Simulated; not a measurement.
**Zr_B in BP (F-43m), charge −1**

Wanted: the geometry of Zr_B at charge −1 in BP (F-43m), and the states that it brings. We take a cell of 54 host atoms with 1 B taken out and 1 Zr put in.

Main program and level: unnamed code; plane-wave PAW DFT, r2SCAN; relaxation and single points of a defect supercell at fixed charge in a uniform background.

### 1. Starting point

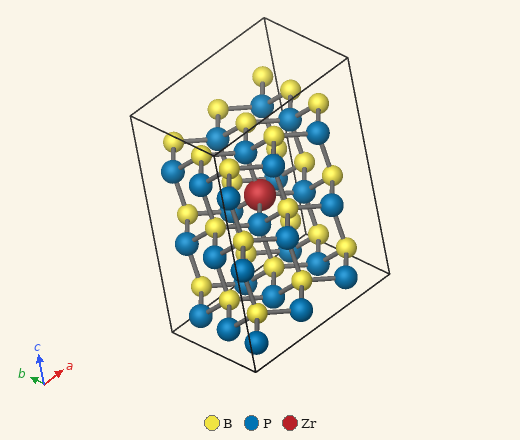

Start, viewed slightly off an axis; boron yellow, phosphorus blue, zirconium red.

The cell holds 54 atoms: 26 B, 27 P and 1 Zr. Cell: a = 9.623 Å, b = 9.623 Å, c = 9.623 Å, α = 60.0°, β = 60.0°, γ = 60.0°. It derives from BP (space group F-43m). Nearest the centre at fractional (0.667, 0.333, 0.667): Zr47 at 0.00 Å, P22 at 1.96 Å, P40 at 1.96 Å, P24 at 1.96 Å, P28 at 1.96 Å, B41 at 3.21 Å, B35 at 3.21 Å, B29 at 3.21 Å. The cell carries charge −1.

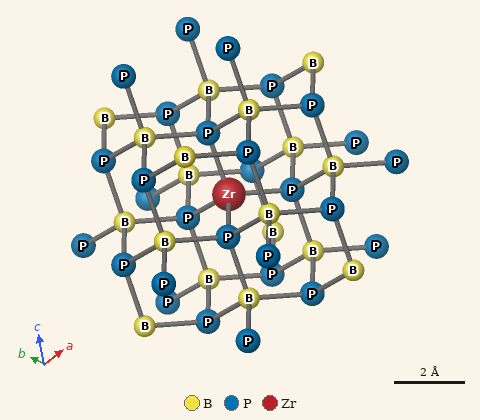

The atoms within 5 Å of the centre.

Screening for the image-charge correction: ε∞ = 9.31, ε0 = 9.42, computed on the host (DFPT, PBEsol, on the r2SCAN cell), and a cell off the functional's own equilibrium shifts the ionic part.

The cell's shortest repeat is 9.6 Å.

### 2. Relaxation, r2SCAN

Each atom starts 0.05 Å or so off its site in a random direction: a symmetric start keeps its symmetry, and would miss off-centre moves and Jahn–Teller distortions. Forces are taken on a 2×2×2 shifted mesh. The cell holds 1 electron more than the neutral one, with a uniform background that keeps it neutral on the whole.

File qm1.relax/input.yaml:

```yaml
crystal:
  lattice:
    - [0.0, 6.80455623, 6.80455623]
    - [6.80455623, 0.0, 6.80455623]
    - [6.80455623, 6.80455623, 0.0]
  atoms:
    - { symbol: B, position: [0.0, 0.0, 0.0] }
    - { symbol: P, position: [0.25, 0.25, 0.25] }
    - { symbol: B, position: [0.0, 0.0, 0.33333333] }
    - { symbol: P, position: [0.25, 0.25, 0.58333333] }
    - { symbol: B, position: [0.0, 0.0, 0.66666667] }
    - { symbol: P, position: [0.25, 0.25, 0.91666667] }
    - { symbol: B, position: [0.0, 0.33333333, 0.0] }
    - { symbol: P, position: [0.25, 0.58333333, 0.25] }
    - { symbol: B, position: [0.0, 0.33333333, 0.33333333] }
    - { symbol: P, position: [0.25, 0.58333333, 0.58333333] }
    - { symbol: B, position: [0.0, 0.33333333, 0.66666667] }
    - { symbol: P, position: [0.25, 0.58333333, 0.91666667] }
    - { symbol: B, position: [0.0, 0.66666667, 0.0] }
    - { symbol: P, position: [0.25, 0.91666667, 0.25] }
    - { symbol: B, position: [0.0, 0.66666667, 0.33333333] }
    - { symbol: P, position: [0.25, 0.91666667, 0.58333333] }
    - { symbol: B, position: [0.0, 0.66666667, 0.66666667] }
    - { symbol: P, position: [0.25, 0.91666667, 0.91666667] }
    - { symbol: B, position: [0.33333333, 0.0, 0.0] }
    - { symbol: P, position: [0.58333333, 0.25, 0.25] }
    - { symbol: B, position: [0.33333333, 0.0, 0.33333333] }
    - { symbol: P, position: [0.58333333, 0.25, 0.58333333] }
    - { symbol: B, position: [0.33333333, 0.0, 0.66666667] }
    - { symbol: P, position: [0.58333333, 0.25, 0.91666667] }
    - { symbol: B, position: [0.33333333, 0.33333333, 0.0] }
    - { symbol: P, position: [0.58333333, 0.58333333, 0.25] }
    - { symbol: B, position: [0.33333333, 0.33333333, 0.33333333] }
    - { symbol: P, position: [0.58333333, 0.58333333, 0.58333333] }
    - { symbol: B, position: [0.33333333, 0.33333333, 0.66666667] }
    - { symbol: P, position: [0.58333333, 0.58333333, 0.91666667] }
    - { symbol: B, position: [0.33333333, 0.66666667, 0.0] }
    - { symbol: P, position: [0.58333333, 0.91666667, 0.25] }
    - { symbol: B, position: [0.33333333, 0.66666667, 0.33333333] }
    - { symbol: P, position: [0.58333333, 0.91666667, 0.58333333] }
    - { symbol: B, position: [0.33333333, 0.66666667, 0.66666667] }
    - { symbol: P, position: [0.58333333, 0.91666667, 0.91666667] }
    - { symbol: B, position: [0.66666667, 0.0, 0.0] }
    - { symbol: P, position: [0.91666667, 0.25, 0.25] }
    - { symbol: B, position: [0.66666667, 0.0, 0.33333333] }
    - { symbol: P, position: [0.91666667, 0.25, 0.58333333] }
    - { symbol: B, position: [0.66666667, 0.0, 0.66666667] }
    - { symbol: P, position: [0.91666667, 0.25, 0.91666667] }
    - { symbol: B, position: [0.66666667, 0.33333333, 0.0] }
    - { symbol: P, position: [0.91666667, 0.58333333, 0.25] }
    - { symbol: B, position: [0.66666667, 0.33333333, 0.33333333] }
    - { symbol: P, position: [0.91666667, 0.58333333, 0.58333333] }
    - { symbol: Zr, position: [0.66666667, 0.33333333, 0.66666667] }
    - { symbol: P, position: [0.91666667, 0.58333333, 0.91666667] }
    - { symbol: B, position: [0.66666667, 0.66666667, 0.0] }
    - { symbol: P, position: [0.91666667, 0.91666667, 0.25] }
    - { symbol: B, position: [0.66666667, 0.66666667, 0.33333333] }
    - { symbol: P, position: [0.91666667, 0.91666667, 0.58333333] }
    - { symbol: B, position: [0.66666667, 0.66666667, 0.66666667] }
    - { symbol: P, position: [0.91666667, 0.91666667, 0.91666667] }
  host:
    repeats: [3, 3, 3]
    atoms:
      - { symbol: B, position: [0.0, 0.0, 0.0] }
      - { symbol: P, position: [0.75, 0.75, 0.75] }
total_charge: -1
basis:
  ecutwfc: 500
  xc_grid: 2
hamiltonian:
  xc: r2scan
  pseudopotentials: { kind: paw, paw: { folder: soft_1 } }
kpoints:
  mp_grid: { grid: [2, 2, 2], shift: [0.5, 0.5, 0.5] }
scf:
  occupations: { method: fixed }
  max_iter: 80
output:
  forces: true
  charged_corrections:
    epsilon: 9.31
    static_epsilon: 9.42
    defect_position: [0.666667, 0.333333, 0.666667]
relax:
  f_tol: 0.02
  max_steps: 80
  random_displacement: { amplitude: 0.05, seed: 9620 }
checkpoint:
  write: "../qm1.relax.run"
  compress: false
  write_wavefunctions: true
  write_every: 100000
```

Run with:

```console
$ dft run input.yaml --threads 4 --pin off --max-ram 7536MiB --backend cpu --events-out ev --progress --plain --runs-dir out
```

Numbers of over 12 decimals in the logs are rounded to 6 here.

What it wrote:

```text
[... repeated set-up lines and file paths are left out, and long positions are rounded to six places ...]
Engine: dft, aarch64-unknown-linux-gnu
Pseudopotentials: kind: paw
Pseudopotential: B, paw, valence charge 3, recommended cutoff 500 eV (meta_gga), soft_1/B.paw
Pseudopotential: P, paw, valence charge 5, recommended cutoff 500 eV (meta_gga), soft_1/P.paw
Pseudopotential: Zr, paw, valence charge 12, recommended cutoff 500 eV (meta_gga), soft_1/Zr.paw
Functional definition: r2SCAN
  parameter k0 = 0.174
  parameter k1 = 0.065
  parameter a1 = 4.9479
  exchange = r2scan_x(k0 = k0, k1 = k1, a1 = a1)
  correlation = r2scan_c
Crystal: 54 atoms, lattice volume = 630.129 Å³
Basis set: ecut = 500 eV, 16049 PW (Γ), exchange–correlation on 144×144×144 points (8 copies of the dense FFT grid, shifted against one another)
Bands: 167, of which v1, the nominal top of the filled ones, is band 113 counted from 1 (112 counted from 0)
Symmetry: 1 space group operations
k-points: 4 of 8 (time reversal used)
Non-local potential: B, projectors of the file, l = 0: 2, l = 1: 2, l = 2: 1
Non-local potential: P, projectors of the file, l = 0: 2, l = 1: 2, l = 2: 1
Non-local potential: Zr, projectors of the file, l = 0: 3, l = 1: 2, l = 2: 2, l = 3: 1
PAW form: soft (Blöchl's): semilocal exchange-correlation on the pseudo side does not see the compensation charge
PAW frozen core: B, regenerated for the run's functional (the file was generated under x = pbe(κ = 0.804, μ = 0.219515), c = pbe(β = 0.066725))
PAW frozen core: P, regenerated for the run's functional (the file was generated under x = pbe(κ = 0.804, μ = 0.219515), c = pbe(β = 0.066725))
PAW frozen core: Zr, regenerated for the run's functional (the file was generated under x = pbe(κ = 0.804, μ = 0.219515), c = pbe(β = 0.066725))
PAW one-centre angular grid: B, 302 points (default); XC on 223 of its mesh's 2233 points in the sphere
PAW one-centre angular grid: P, 302 points (default); XC on 160 Gauss nodes
PAW one-centre angular grid: Zr, 590 points (default); XC on 160 Gauss nodes
Initial density: superposition of atomic densities (chi_scale 0.1, normalization cell, long waves kept (reshape's long-wave potential 0.13 eV rms))
Initial wavefunctions: pseudopotential atomic-orbital guess
Functional: x = r2scan, c = r2scan; τ floored in thin density (d = 2e-4 eV/Å³)
SCF iter   1: F=—  HF=-28784.680992 eV  |F-HF|=—  |Δ(HF+E_count)|=         —  Δρ=9.79e-2  dr2=1.41e2  dr2_τ=8.30e0  ethr=3.10e-3  ⟨swp⟩=6.2  Hψ=2605  notcnv=0  defer=208
preconditioner: auto → Resta (q_TF=auto, 2.300 Å⁻¹)  ε∞=4.6  [insulator: Δε(μ)=0.077 eV  Ē_g=11.520 eV  n_scr=136 (ndim 8)  ℏωp=21.8 eV  f_vac=0.000  ε∞_Penn≈4.6]
SCF iter   2: F=—  HF=-28762.084553 eV  |F-HF|=—  |Δ(HF+E_count)|=    2.26e1  Δρ=4.67e-2  dr2=1.41e1  dr2_τ=2.80e0  ethr=3.10e-3  ⟨swp⟩=5.0  Hψ=1313  notcnv=0  defer=204
SCF iter   3: F=—  HF=-28761.114876 eV  |F-HF|=—  |Δ(HF+E_count)|=   9.70e-1  Δρ=2.37e-2  dr2=3.39e0  dr2_τ=1.21e-1  ethr=3.10e-3  ⟨swp⟩=2.8  Hψ=1164  notcnv=0  defer=203
SCF iter   4: F=—  HF=-28760.892455 eV  |F-HF|=—  |Δ(HF+E_count)|=   2.22e-1  Δρ=3.48e-3  dr2=9.84e-2  dr2_τ=8.34e-3  ethr=1.50e-3  ⟨swp⟩=3.0  Hψ=1107  notcnv=0  defer=206
SCF iter   5: F=—  HF=-28760.906062 eV  |F-HF|=—  |Δ(HF+E_count)|=   1.36e-2  Δρ=1.09e-3  dr2=6.41e-3  dr2_τ=4.82e-4  ethr=4.35e-5  ⟨swp⟩=4.0  Hψ=973  notcnv=0  defer=208
SCF iter   6: F=—  HF=-28760.908138 eV  |F-HF|=—  |Δ(HF+E_count)|=   2.08e-3  Δρ=4.77e-4  dr2=1.76e-3  dr2_τ=1.09e-4  ethr=2.83e-6  ⟨swp⟩=2.0  Hψ=1128  notcnv=0  defer=208
SCF iter   7: F=—  HF=-28760.908045 eV  |F-HF|=—  |Δ(HF+E_count)|=   9.22e-5  Δρ=1.21e-4  dr2=8.63e-5  dr2_τ=6.23e-6  ethr=7.81e-7  ⟨swp⟩=2.0  Hψ=934  notcnv=0  defer=208
SCF iter   8: F=-28760.908056 eV  HF=-28760.908056 eV  |F-HF|=8.25e-8  |Δ(HF+E_count)|=   1.04e-5  Δρ=2.12e-5  dr2=2.23e-6  dr2_τ=2.46e-7  ethr=4.42e-9  ⟨swp⟩=6.0  Hψ=2238  notcnv=0
SCF 1 converged in 8 iterations: F = -28760.908056 eV  dr2 = 2.23e-6
  greatest PAW one-centre occupation: 1.009 electrons in one spin orbital (limit 2), on the Zr atom at site 46 (counted from 0), in its partial waves of l = 0
relax step   1: F+E_penalty+E_count = -28760.90805598 eV  Δ(F+E_penalty+E_count) = +0.000e0 eV  max|allowed force component| = 9.594e0 eV/Å  Δτ_max = 0.0000 Å  (8 SCF iters, dr2 threshold 1.00e-5 eV, accepted)
[... the SCF cycles and remarks between the steps are left out from here to the last step ...]
relax step   2: F+E_penalty+E_count = -28768.88689688 eV  Δ(F+E_penalty+E_count) = -7.979e0 eV  max|allowed force component| = 3.953e0 eV/Å  Δτ_max = 0.1949 Å  (6 SCF iters, dr2 threshold 1.00e-4 eV, accepted)
relax step   3: F+E_penalty+E_count = -28771.57593023 eV  Δ(F+E_penalty+E_count) = -2.689e0 eV  max|allowed force component| = 7.739e-1 eV/Å  Δτ_max = 0.1963 Å  (6 SCF iters, dr2 threshold 1.00e-4 eV, accepted)
relax step   4: F+E_penalty+E_count = -28771.78065780 eV  Δ(F+E_penalty+E_count) = -2.047e-1 eV  max|allowed force component| = 4.642e-1 eV/Å  Δτ_max = 0.1276 Å  (6 SCF iters, dr2 threshold 3.74e-5 eV, accepted)
relax step   5: F+E_penalty+E_count = -28771.96372899 eV  Δ(F+E_penalty+E_count) = -1.831e-1 eV  max|allowed force component| = 4.015e-1 eV/Å  Δτ_max = 0.1938 Å  (7 SCF iters, dr2 threshold 1.35e-5 eV, accepted)
relax step   6: F+E_penalty+E_count = -28772.27107194 eV  Δ(F+E_penalty+E_count) = -3.073e-1 eV  max|allowed force component| = 4.887e-1 eV/Å  Δτ_max = 0.1968 Å  (6 SCF iters, dr2 threshold 5.80e-5 eV, accepted)
relax step   7: F+E_penalty+E_count = -28772.42484306 eV  Δ(F+E_penalty+E_count) = -1.538e-1 eV  max|allowed force component| = 3.612e-1 eV/Å  Δτ_max = 0.1953 Å  (6 SCF iters, dr2 threshold 1.00e-4 eV, accepted)
relax step   8: F+E_penalty+E_count = -28772.45704909 eV  Δ(F+E_penalty+E_count) = -3.221e-2 eV  max|allowed force component| = 1.078e-1 eV/Å  Δτ_max = 0.0513 Å  (5 SCF iters, dr2 threshold 7.13e-5 eV, accepted)
relax step   9: F+E_penalty+E_count = -28772.46594054 eV  Δ(F+E_penalty+E_count) = -8.891e-3 eV  max|allowed force component| = 6.640e-2 eV/Å  Δτ_max = 0.0271 Å  (6 SCF iters, dr2 threshold 1.04e-6 eV, accepted)
SCF iter   1: F=—  HF=-28772.465447 eV  |F-HF|=—  |Δ(HF+E_count)|=         —  Δρ=4.84e-4  dr2=1.13e-3  dr2_τ=4.58e-3  ethr=4.96e-6  ⟨swp⟩=6.0  Hψ=1373  notcnv=0  defer=208
SCF iter   2: F=—  HF=-28772.467483 eV  |F-HF|=—  |Δ(HF+E_count)|=   2.04e-3  Δρ=2.74e-4  dr2=2.82e-4  dr2_τ=7.48e-6  ethr=5.00e-7  ⟨swp⟩=2.0  Hψ=1160  notcnv=0  defer=208
SCF iter   3: F=—  HF=-28772.467501 eV  |F-HF|=—  |Δ(HF+E_count)|=   1.78e-5  Δρ=4.89e-5  dr2=2.74e-5  dr2_τ=2.82e-6  ethr=1.25e-7  ⟨swp⟩=2.0  Hψ=929  notcnv=0  defer=208
SCF iter   4: F=—  HF=-28772.467273 eV  |F-HF|=—  |Δ(HF+E_count)|=   2.28e-4  Δρ=1.71e-5  dr2=3.58e-6  dr2_τ=4.17e-7  ethr=1.21e-8  ⟨swp⟩=3.0  Hψ=951  notcnv=0  defer=208
SCF iter   5: F=—  HF=-28772.467273 eV  |F-HF|=—  |Δ(HF+E_count)|=   7.21e-8  Δρ=5.64e-6  dr2=1.39e-7  dr2_τ=1.01e-8  ethr=1.58e-9  ⟨swp⟩=2.0  Hψ=925  notcnv=0  defer=208
SCF iter   6: F=-28772.467273 eV  HF=-28772.467273 eV  |F-HF|=1.90e-9  |Δ(HF+E_count)|=   1.03e-7  Δρ=1.16e-6  dr2=9.02e-9  dr2_τ=5.05e-10  ethr=4.42e-11  ⟨swp⟩=5.5  Hψ=2066  notcnv=0
SCF 10 converged in 6 iterations: F = -28772.467273 eV  dr2 = 9.02e-9
relax step  10: F+E_penalty+E_count = -28772.46727277 eV  Δ(F+E_penalty+E_count) = -1.332e-3 eV  max|allowed force component| = 6.357e-3 eV/Å  Δτ_max = 0.0091 Å  (6 SCF iters, accepted)
NSCF: frozen V_eff on 4 k-points
the band table was solved once a step of the walk had ended and its energy, with any forces and stress, was formed, with the checks that follow a solve (4028 applications of the Hamiltonian). They found nothing against the state; [...]
iter 1 solved again at ethr=4.01e-12 eV; its pass at ethr=3.10e-3 eV (dr2=9.06e-9 eV) is discarded
SCF iter   1: F=—  HF=-28772.467273 eV  |F-HF|=—  |Δ(HF+E_count)|=         —  Δρ=1.16e-6  dr2=9.04e-9  dr2_τ=5.06e-10  ethr=4.01e-12  ⟨swp⟩=1.0  Hψ=1868  notcnv=0
SCF iter   2: F=-28772.467273 eV  HF=-28772.467273 eV  |F-HF|=1.87e-9  |Δ(HF+E_count)|=   2.59e-9  Δρ=7.11e-7  dr2=2.68e-9  dr2_τ=8.75e-11  ethr=4.00e-12  ⟨swp⟩=3.0  Hψ=1277  notcnv=0
SCF 11 converged in 2 iterations: F = -28772.467273 eV  dr2 = 2.68e-9
NSCF: frozen V_eff on 4 k-points
the band table was solved once a step of the walk had ended and its energy, with any forces and stress, was formed, with the checks that follow a solve (2478 applications of the Hamiltonian). They found nothing against the state; [...]
SCF converged after 2 iterations
Free energy (F): -28772.467273 eV
Harris-Foulkes:  -28772.467273 eV  (|F-HF|=1.87e-9)
Internal energy: -28772.467273 eV  (E = F + TS)
E sigma→0 (E₀):  -28772.467273 eV
Fermi energy:    10.664986 eV
--- Per-component energies (eV) ---
  E_band       = 453.971351
  E_kinetic    = 3575.530329
  E_local      = -2460.853466  (includes V_loc(G=0)·N_el)
  E_nonlocal   = 1124.447542
  E_hartree    = 788.218916
  E_xc         = -2878.801757
  E_vxc        = -3134.299602  (∫ρ·V_xc dr)
  E_paw        = -20336.481696  (= ΣΔE_a)
  E_vpaw       = -372.572122  (= ΣTr[D̂ρ^β])
  E_aug_tail   = -0.000003  (compensation charges beyond the density's cutoff)
  E_vtau       = 145.280850  (kinetic-family band-sum trace: ∫τ·v_τ [+ j·A + Jᵃ·Aᵃ] dr)
  E_ewald      = -8581.430157
  E_core_change = -3.096980  (= ΣΔE_core)
  E_smearing   = -0.000000  (= −TS)
  E_closure    = -0.000000  (closes the sum)
  E_deformation_potential = -16.848559  (in the stress; not in F)
  Σ components = -28772.467273   (vs F -28772.467273, Δ=0.00e0)
--- Forces (eV/Å), atoms counted from 1 ---
  atom   1  B      0.00154422     0.00004561    -0.00247939
  atom   2  P      0.00228455    -0.00185855    -0.00131315
  [... 19 atoms left out ...]
  atom  22  P     -0.00639050    -0.00312109     0.00487971
  [... 1 atom left out ...]
  atom  24  P     -0.00019509    -0.00018846    -0.00094062
  atom  25  B     -0.00256920     0.00189609     0.00172651
  [... 2 atoms left out ...]
  atom  28  P     -0.00188036    -0.00005470    -0.00082981
  atom  29  B      0.00433596     0.00195873    -0.00171371
  [... 5 atoms left out ...]
  atom  35  B      0.00106695     0.00018913    -0.00128910
  [... 4 atoms left out ...]
  atom  40  P     -0.00016380    -0.00278768    -0.00149362
  atom  41  B      0.00202527     0.00254559    -0.00228452
  [... 3 atoms left out ...]
  atom  45  B     -0.00094638    -0.00088766     0.00169045
  [... 1 atom left out ...]
  atom  47  Zr    -0.00251730    -0.00125029     0.00337912
  [... 7 atoms left out ...]
  max |Σ_I F_I| component: 3.11e-3 eV/Å
--- Charged-cell corrections in eV (Makov–Payne, q = -1.000 e, ε = 9.420) ---
  F (periodic)     = -28772.467273  (uncorrected; the corrections below are reported, never added to it)
  E_corr1          = +0.257494  (monopole, q²α_M/2εL)
  F Makov-Payne    = -28772.209779  (F + E_corr1; no measured alignment; for a localised charge, not one spread in a band: unchecked)
  no potential alignment in this run, which stands beside a crystal: run the host's input off dft write-host-input, and read the two finished runs by dft place-levels (neither reads a slab, a wire or a sheet, whose cell leaves a vacuum)
--- Band table (eV) ---
  k-point 0: bands = ["-39.7868", "-17.4001", "-17.3997", "-17.3484", [... 159 left out ...] "16.1337", "16.1338", "16.3312", "16.3314"]
  k-point 1: bands = ["-39.7868", "-17.4001", "-17.3997", "-17.3484", [... 159 left out ...] "15.9139", "15.9962", "16.1205", "16.1475"]
  [... further k-points left out ...]
--- Relaxed structure (10 steps of the walk, 10 accepted, 0 SCFs on fresh bases) ---
  F+E_penalty+E_count = -28772.46727277 eV   max|allowed force component| = 6.357e-3 eV/Å
  atoms:
    - { symbol: B, position: [0.000688, 0.001855, 0.001423] }
    - { symbol: P, position: [0.249402, 0.252392, 0.250159] }
    [... 19 atoms left out ...]
    - { symbol: P, position: [0.538458, 0.206028, 0.539318] }
    [... 1 atom left out ...]
    - { symbol: P, position: [0.580666, 0.248207, 0.933810] }
    - { symbol: B, position: [0.333171, 0.334427, 0.004015] }
    [... 2 atoms left out ...]
    - { symbol: P, position: [0.580693, 0.600467, 0.581433] }
    - { symbol: B, position: [0.321883, 0.338773, 0.671944] }
    [... 5 atoms left out ...]
    - { symbol: B, position: [0.333207, 0.670767, 0.667620] }
    [... 4 atoms left out ...]
    - { symbol: P, position: [0.932893, 0.248235, 0.581443] }
    - { symbol: B, position: [0.671245, -0.010555, 0.671943] }
    [... 3 atoms left out ...]
    - { symbol: B, position: [0.671226, 0.338766, 0.322739] }
    [... 1 atom left out ...]
    - { symbol: Zr, position: [0.635357, 0.302958, 0.636403] }
    [... 7 atoms left out ...]
```

Run time: 4.9 min. Hardware: 4 threads of Arm Neoverse V1, shared host; peak memory 3.1 GiB; 19 min of CPU time.

Step by step:

| step | energy less that of the first step (eV) | largest force component (eV/Å) |
| --- | --- | --- |
| 1 | 0.0000 | 9.5937 |
| 2 | -7.9788 | 3.9525 |
| 3 | -10.6679 | 0.7739 |
| 4 | -10.8726 | 0.4642 |
| 5 | -11.0557 | 0.4015 |
| 6 | -11.3630 | 0.4887 |
| 7 | -11.5168 | 0.3612 |
| 8 | -11.5490 | 0.1078 |
| 9 | -11.5579 | 0.0664 |
| 10 | -11.5592 | 0.0064 |

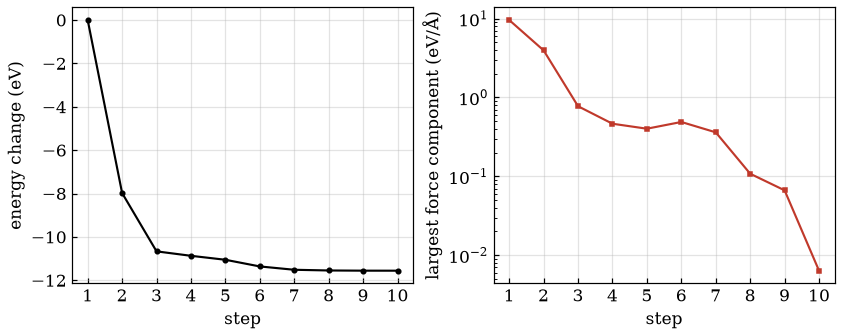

Energy and largest force along the relaxation.

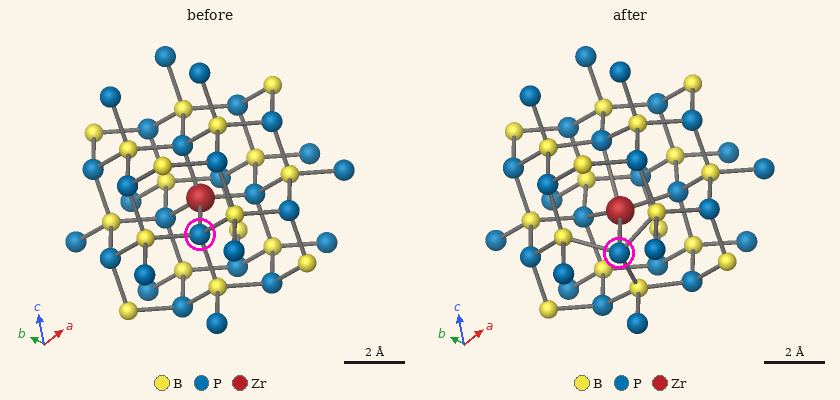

Before and after: the atoms that start within 5 Å of the centre. P22, which moves most, is ringed if it is among them.

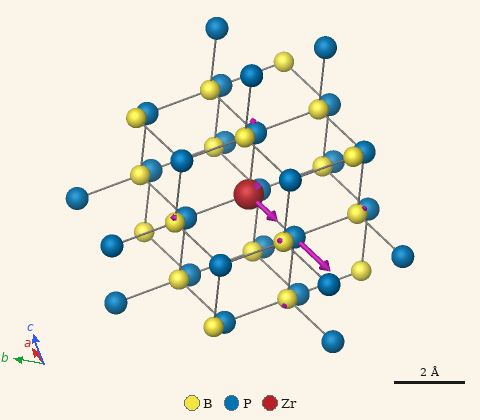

Displacements in the relaxation from the typed sites near the centre, exaggerated, the mean shift taken out; the longest in the cell stands for 1.04 Å.

The atoms that moved most (Å, from the sites as typed, ahead of the random displacement, the mean shift of all atoms taken out):

| atom | dx | dy | dz | length |
| --- | --- | --- | --- | --- |
| P22 | -0.601 | -0.601 | -0.602 | 1.041 |
| Zr47 | -0.415 | -0.415 | -0.417 | 0.720 |
| P24 | 0.102 | 0.102 | -0.027 | 0.147 |
| P28 | 0.101 | -0.027 | 0.102 | 0.146 |
| P40 | -0.027 | 0.101 | 0.101 | 0.146 |
| B29 | 0.071 | -0.038 | -0.038 | 0.089 |
| B41 | -0.038 | 0.071 | -0.038 | 0.089 |
| B45 | -0.037 | -0.037 | 0.071 | 0.088 |

The largest force component ends at 0.0064 eV/Å, within the tolerance of 0.02 eV/Å. The energy fell by 11.56 eV, counted from the randomly displaced start.

Neighbours of Zr47 at the end:

| atom | distance (Å) |
| --- | --- |
| P22 | 2.286 |
| P24 | 2.451 |
| P28 | 2.452 |
| P40 | 2.452 |
| B29 | 2.717 |
| B41 | 2.717 |
| B45 | 2.718 |
| B25 | 3.311 |
| B37 | 3.312 |
| B35 | 3.312 |
| B5 | 3.313 |
| B51 | 3.314 |
| B9 | 3.314 |

Among the atoms that came to bonding distance: P22–P4 2.46 Å (from 3.21); P22–P20 2.46 Å (from 3.21); P22–P34 2.46 Å (from 3.21).

(Part 1 of 2 ends here.)

[Logs are printed without paths, hosts, clocks, repeated set-up lines and the standing remarks that a program may print on its own settings, such as how far it seeks lower states.]

[Hosts, paths, dates, database ids (printed as entryN), source tags and the programs' standing remarks are cut or masked in the printed files.]

[A defect's name tells the site on which it was built; relaxed atoms can leave that site.]

[For some hosts the program warned that the k-mesh of the response run may be too coarse for force constants and the static dielectric constant; such warnings are not shown here.]
